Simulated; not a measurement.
# SiO+ (quartet): trial inputs and their diagnosis

3 inputs are run for SiO+ (quartet) as typed; the log has to tell whether the result can be used and what must change.

Computed with an electronic-structure code, Gaussian basis. Level: the settings change from run to run.

9 further runs of the same task are left out: 5 that didn't finish, 4 set aside as unsound or not needed.

### Step 1. The system

The geometry is a PBE0/def2-TZVP stationary point (not a proven minimum).

2 atoms, charge 1, spin multiplicity 4.

Atoms are counted from 1 here; the program's logs count them from 0.

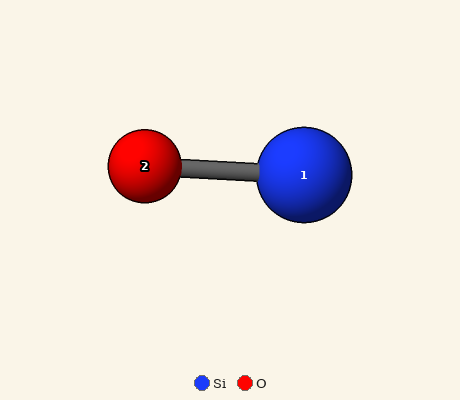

The geometry (silicon blue, oxygen red); atoms are numbered from 1 in the order of the file.

Coordinates:

```
Si    0.00000    0.00000    0.00000
O     0.00000    0.00000    1.71350
```

### Step 2. Try 1

Contents of in.yaml:

```yaml
crystal:
  periodic: [false, false, false]
  atoms:
    - {symbol: Si, position_ang: [0.000000, 0.000000, 0.000000]}
    - {symbol: O, position_ang: [0.000000, 0.000000, 1.713500]}
basis:
  gaussian: {orbitals: 6-31G, point_charges: [{charge: -1.00, position_ang: [2.614, 0.696, -0.271]}]}
total_charge: 1
magnetization: {spin_polarized: false, initial_magnetization: 3}
correlation: {method: fic_mrcisd_q_relaxed, electrons: all, active_space: {window: {electrons: 3, orbitals: 4}, states: [{multiplicity: 4, weights: [1, 1, 1]}], root: 2}}
```

Launch:

```console
$ dft run in.yaml --threads 1 --pin off --events-out ev --progress --plain --max-ram 2393MiB
```

Standard output:

```text
Functional definition: HF
  name "HF"
  cite "Fock, Z. Phys. 61, 126 (1930) doi:10.1007/BF01340294"
  parent pbe
  exchange = exact_x
  correlation = 0
393 factors; integrals over basis functions are off by at most 3.4e-8 eV
mean field evaluation 1: about -9886.1213 eV, gradient 3.8e1 eV
mean field evaluation 2: about -9886.2472 eV, gradient 3.7e1 eV
mean field evaluation 4: about -9890.3234 eV, gradient 6.9e0 eV
mean field evaluation 8: about -9890.6310 eV, gradient 7.5e-1 eV
mean field evaluation 16: about -9890.6382 eV, gradient 5.4e-2 eV
mean field evaluation 32: about -9890.8101 eV, gradient 8.0e-7 eV
mean field evaluation 64: about -9888.6876 eV, gradient 7.7e0 eV
mean field evaluation 96: about -9890.6590 eV, gradient 1.5e0 eV
mean field evaluation 128: about -9889.5213 eV, gradient 9.4e0 eV
mean field evaluation 160: about -9890.7901 eV, gradient 7.2e-1 eV
mean field -9890.81011276 eV, -363.4805674121 hartree, gradient 1.1e-6 eV, S^2 3.750000; 13 other end points of the search recorded, 0 dependent functions left out
[... 1 line left out ...]
state -9890.61003502 eV, -363.4732146906 hartree
state -9890.09948694 eV, -363.4544523948 hartree
state -9883.36973766 eV, -363.2071386704 hartree
contracted CI cycle   1: correlation 0.00000000 eV, 0.0000000000 hartree, residual 1.71e1 eV
contracted CI cycle   2: correlation -3.10161946 eV, -0.1139824127 hartree, residual 2.76e0 eV
contracted CI cycle   3: correlation -3.25321406 eV, -0.1195534115 hartree, residual 1.24e0 eV
contracted CI cycle   4: correlation -3.28253115 eV, -0.1206307949 hartree, residual 4.19e-1 eV
contracted CI cycle   5: correlation -3.28686452 eV, -0.1207900433 hartree, residual 1.78e-1 eV
contracted CI cycle   6: correlation -3.28780251 eV, -0.1208245137 hartree, residual 9.26e-2 eV
contracted CI cycle   7: correlation -3.28805276 eV, -0.1208337101 hartree, residual 5.19e-2 eV
contracted CI cycle   8: correlation -3.28812989 eV, -0.1208365446 hartree, residual 2.50e-2 eV
contracted CI cycle   9: correlation -3.28814979 eV, -0.1208372759 hartree, residual 1.56e-2 eV
contracted CI cycle  10: correlation -3.28815602 eV, -0.1208375049 hartree, residual 7.73e-3 eV
contracted CI cycle  11: correlation -3.28815749 eV, -0.1208375588 hartree, residual 3.34e-3 eV
contracted CI cycle  12: correlation -3.28815770 eV, -0.1208375669 hartree, residual 1.34e-3 eV
state -9890.61003502 eV, -363.4732146906 hartree; corrected -9894.10450860 eV, -363.6016342263 hartree
contracted CI cycle   1: correlation 0.00000000 eV, 0.0000000000 hartree, residual 1.71e1 eV
contracted CI cycle   2: correlation -3.15469445 eV, -0.1159328829 hartree, residual 2.74e0 eV
contracted CI cycle   3: correlation -3.33682862 eV, -0.1226261900 hartree, residual 1.27e0 eV
contracted CI cycle   4: correlation -3.37126213 eV, -0.1238915980 hartree, residual 4.96e-1 eV
contracted CI cycle   5: correlation -3.37932397 eV, -0.1241878652 hartree, residual 2.48e-1 eV
contracted CI cycle   6: correlation -3.38127960 eV, -0.1242597332 hartree, residual 1.64e-1 eV
contracted CI cycle   7: correlation -3.38238919 eV, -0.1243005100 hartree, residual 1.28e-1 eV
contracted CI cycle   8: correlation -3.38287103 eV, -0.1243182175 hartree, residual 6.56e-2 eV
contracted CI cycle   9: correlation -3.38294069 eV, -0.1243207774 hartree, residual 2.11e-2 eV
contracted CI cycle  10: correlation -3.38295022 eV, -0.1243211275 hartree, residual 8.84e-3 eV
contracted CI cycle  11: correlation -3.38295168 eV, -0.1243211813 hartree, residual 3.39e-3 eV
contracted CI cycle  12: correlation -3.38295196 eV, -0.1243211915 hartree, residual 1.67e-3 eV
state -9890.09948694 eV, -363.4544523948 hartree; corrected -9893.76051399 eV, -363.5889926573 hartree
contracted CI cycle   1: correlation 0.00000000 eV, 0.0000000000 hartree, residual 1.71e1 eV
contracted CI cycle   2: correlation -3.69612399 eV, -0.1358300511 hartree, residual 3.76e0 eV
contracted CI cycle   3: correlation -3.67906283 eV, -0.1352030653 hartree, residual 3.92e0 eV
[... 248 lines left out ...]
contracted CI cycle 252: correlation 4.86499148 eV, 0.1787851394 hartree, residual 2.33e1 eV
contracted CI cycle 253: correlation -4.77945389 eV, -0.1756416906 hartree, residual 3.08e0 eV
contracted CI cycle 254: correlation 4.86499148 eV, 0.1787851394 hartree, residual 2.33e1 eV
contracted CI cycle 255: correlation -4.77945389 eV, -0.1756416906 hartree, residual 3.08e0 eV
contracted CI cycle 256: correlation 4.86499148 eV, 0.1787851394 hartree, residual 2.33e1 eV
contracted CI cycle 257: correlation -4.77945389 eV, -0.1756416906 hartree, residual 3.08e0 eV
contracted CI cycle 258: correlation 4.86499148 eV, 0.1787851394 hartree, residual 2.33e1 eV
contracted CI cycle 259: correlation -4.77945389 eV, -0.1756416906 hartree, residual 3.08e0 eV
contracted CI cycle 260: correlation 4.86499148 eV, 0.1787851394 hartree, residual 2.33e1 eV
contracted CI cycle 261: correlation -4.77945389 eV, -0.1756416906 hartree, residual 3.08e0 eV
contracted CI cycle 262: correlation 4.86499148 eV, 0.1787851394 hartree, residual 2.33e1 eV
contracted CI cycle 263: correlation -4.77945389 eV, -0.1756416906 hartree, residual 3.08e0 eV
contracted CI cycle 264: correlation 4.86499148 eV, 0.1787851394 hartree, residual 2.33e1 eV
contracted CI cycle 265: correlation -4.77945389 eV, -0.1756416906 hartree, residual 3.08e0 eV
contracted CI cycle 266: correlation 4.86499148 eV, 0.1787851394 hartree, residual 2.33e1 eV
contracted CI cycle 267: correlation -4.77945389 eV, -0.1756416906 hartree, residual 3.08e0 eV
contracted CI cycle 268: correlation 4.86499148 eV, 0.1787851394 hartree, residual 2.33e1 eV
contracted CI cycle 269: correlation -4.77945389 eV, -0.1756416906 hartree, residual 3.08e0 eV
contracted CI cycle 270: correlation 4.86499148 eV, 0.1787851394 hartree, residual 2.33e1 eV
contracted CI cycle 271: correlation -4.77945389 eV, -0.1756416906 hartree, residual 3.08e0 eV
contracted CI cycle 272: correlation 4.86499148 eV, 0.1787851394 hartree, residual 2.33e1 eV
contracted CI cycle 273: correlation -4.77945389 eV, -0.1756416906 hartree, residual 3.08e0 eV
contracted CI cycle 274: correlation 4.86499148 eV, 0.1787851394 hartree, residual 2.33e1 eV
contracted CI cycle 275: correlation -4.77945389 eV, -0.1756416906 hartree, residual 3.08e0 eV
contracted CI cycle 276: correlation 4.86499148 eV, 0.1787851394 hartree, residual 2.33e1 eV
contracted CI cycle 277: correlation -4.77945389 eV, -0.1756416906 hartree, residual 3.08e0 eV
contracted CI cycle 278: correlation 4.86499148 eV, 0.1787851394 hartree, residual 2.33e1 eV
contracted CI cycle 279: correlation -4.77945389 eV, -0.1756416906 hartree, residual 3.08e0 eV
contracted CI cycle 280: correlation 4.86499148 eV, 0.1787851394 hartree, residual 2.33e1 eV
contracted CI cycle 281: correlation -4.77945389 eV, -0.1756416906 hartree, residual 3.08e0 eV
contracted CI cycle 282: correlation 4.86499148 eV, 0.1787851394 hartree, residual 2.33e1 eV
contracted CI cycle 283: correlation -4.77945389 eV, -0.1756416906 hartree, residual 3.08e0 eV
contracted CI cycle 284: correlation 4.86499148 eV, 0.1787851394 hartree, residual 2.33e1 eV
contracted CI cycle 285: correlation -4.77945389 eV, -0.1756416906 hartree, residual 3.08e0 eV
contracted CI cycle 286: correlation 4.86499148 eV, 0.1787851394 hartree, residual 2.33e1 eV
contracted CI cycle 287: correlation -4.77945389 eV, -0.1756416906 hartree, residual 3.08e0 eV
contracted CI cycle 288: correlation 4.86499148 eV, 0.1787851394 hartree, residual 2.33e1 eV
contracted CI cycle 289: correlation -4.77945389 eV, -0.1756416906 hartree, residual 3.08e0 eV
contracted CI cycle 290: correlation 4.86499148 eV, 0.1787851394 hartree, residual 2.33e1 eV
contracted CI cycle 291: correlation -4.77945389 eV, -0.1756416906 hartree, residual 3.08e0 eV
contracted CI cycle 292: correlation 4.86499148 eV, 0.1787851394 hartree, residual 2.33e1 eV
contracted CI cycle 293: correlation -4.77945389 eV, -0.1756416906 hartree, residual 3.08e0 eV
contracted CI cycle 294: correlation 4.86499148 eV, 0.1787851394 hartree, residual 2.33e1 eV
contracted CI cycle 295: correlation -4.77945389 eV, -0.1756416906 hartree, residual 3.08e0 eV
contracted CI cycle 296: correlation 4.86499148 eV, 0.1787851394 hartree, residual 2.33e1 eV
contracted CI cycle 297: correlation -4.77945389 eV, -0.1756416906 hartree, residual 3.08e0 eV
contracted CI cycle 298: correlation 4.86499148 eV, 0.1787851394 hartree, residual 2.33e1 eV
contracted CI cycle 299: correlation -4.77945389 eV, -0.1756416906 hartree, residual 3.08e0 eV
contracted CI cycle 300: correlation 4.86499148 eV, 0.1787851394 hartree, residual 2.33e1 eV
state -9883.36973766 eV, -363.2071386704 hartree; corrected -9874.74884081 eV, -362.8903265545 hartree
WARN: the results are in doubt because the states' residual is 2.3e1 eV, above 2.3e-3 eV
Total energy: -9874.74884081 eV, -362.8903265545 hartree
In doubt: the states' residual is 2.3e1 eV, above 2.3e-3 eV
```

Wall time 3 s (1 thread of Intel Xeon 6975P-C, shared host).

What is wrong: The run did not converge.

### Step 3. Try 2

Contents of in.yaml:

```yaml
crystal:
  periodic: [false, false, false]
  atoms:
    - {symbol: Si, position_ang: [0.000000, 0.000000, 0.000000]}
    - {symbol: O, position_ang: [0.000000, 0.000000, 1.713500]}
basis:
  gaussian: {orbitals: def2-mTZVP}
total_charge: 1
magnetization: {spin_polarized: false, initial_magnetization: 3}
correlation: {method: fic_mrcisd_q, electrons: valence}
scf: {lower_state_search: light}
output: {forces: true}
```

Same command.

Standard output:

```text
Error: this correlation method needs an active space: name one as the reference
```

Run time: 0.03 s. Hardware: 1 thread of Intel Xeon 6975P-C, shared host.

**Diagnosis.** The run was refused. This method needs an active space and has none. Fix: add an active_space block.

### Step 4. Try 3

Contents of in.yaml:

```yaml
crystal:
  periodic: [false, false, false]
  atoms:
    - {symbol: Si, position_ang: [0.000000, 0.000000, 0.000000]}
    - {symbol: O, position_ang: [0.000000, 0.000000, 1.713500]}
basis:
  gaussian: {orbitals: 6-31G}
total_charge: 1
magnetization: {spin_polarized: false, initial_magnetization: 3}
correlation: {active_space: {window: {electrons: 3, orbitals: 4}}}
multiplicity: 3
```

Launched as before.

Standard output:

```text
Error: YAML parse error: error: line 11 column 1: unknown field `multiplicity`, expected one of crystal, accuracy, basis, kpoints, hamiltonian, magnetization, projection, total_charge, correlation, batch, efield, external_charges, scf, relax, neb, saddle, md, ramp, phonons, dielectric, real_time, elastic, magnetic_configurations, gw, evaluate, workflow, output, checkpoint, execution
  --> <input>:11:1
   |
 9 | magnetization: {spin_polarized: false, initial_magnetization: 3}
10 | correlation: {active_space: {window: {electrons: 3, orbitals: 4}}…
11 | multiplicity: 3
   | ^ unknown field `multiplicity`, expected one of crystal, accuracy, basis, kpoints, hamiltonian, magnetization, projection, total_charge, correlation, batch, efield, external_charges, scf, relax, neb, saddle, md, ramp, phonons, dielectric, real_time, elastic, magnetic_configurations, gw, evaluate, workflow, output, checkpoint, execution
```

Run time: 0.03 s. Hardware: 1 thread of Intel Xeon 6975P-C, shared host.

Diagnosis: The run was refused. The input holds a key that the program doesn't read here. Fix: remove it or spell it as the reference does.

### Step 5. How the runs ended

| try | level | ended | cause | time |
| --- | --- | --- | --- | --- |
| 1 | MRCISD+Q(relaxed)(3,4)/6-31G | not converged | see the log | 3 s |
| 2 | 'fic_mrcisd_q'/def2-mTZVP | refused | this method needs an active space and has none | 0.03 s |
| 3 | CASSCF(3,4)/6-31G | refused | the input holds a key that the program doesn't read here | 0.03 s |

1 not converged, 2 refused.
